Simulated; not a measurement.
# A hop: V_Cs in CsHgF₃

A Cs vacancy in CsHgF₃ (Pm3̄m), in a supercell of 40 atoms with charge −1. A path for a Cs atom between two relaxed sites was found by the nudged elastic band method with three images, the highest of which climbs to the saddle (LDA). Points are images; the line only guides the eye.

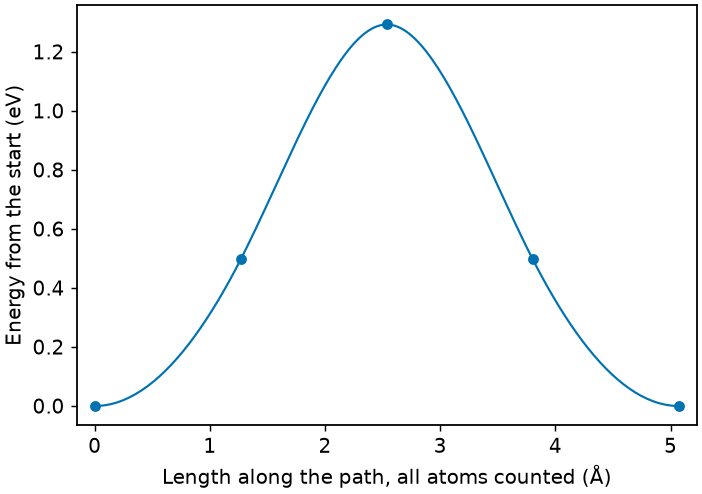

The barrier is 1.29 eV, the same both ways to within 0.01 eV. At the highest image the moving Cs atom is 2.69 Å from its nearest neighbour, an F atom, against 3.15 Å at the start. With an assumed attempt frequency of 10¹³ per second, that means about 72000 hops per second at 800 K. Charged cells stand in a uniform background. The host's structure is taken as given; whether CsHgF₃ has it at room conditions isn't tested.

Unless a measurement is named, the values are calculated.

Run time: 6.4 min on 4 threads of AMD EPYC 7R43 (Zen 3), shared host (nudged elastic band, LDA, Cs7Hg8F24, 39 atoms, charge -1, k-mesh 1×1×1, cutoff 420 eV).
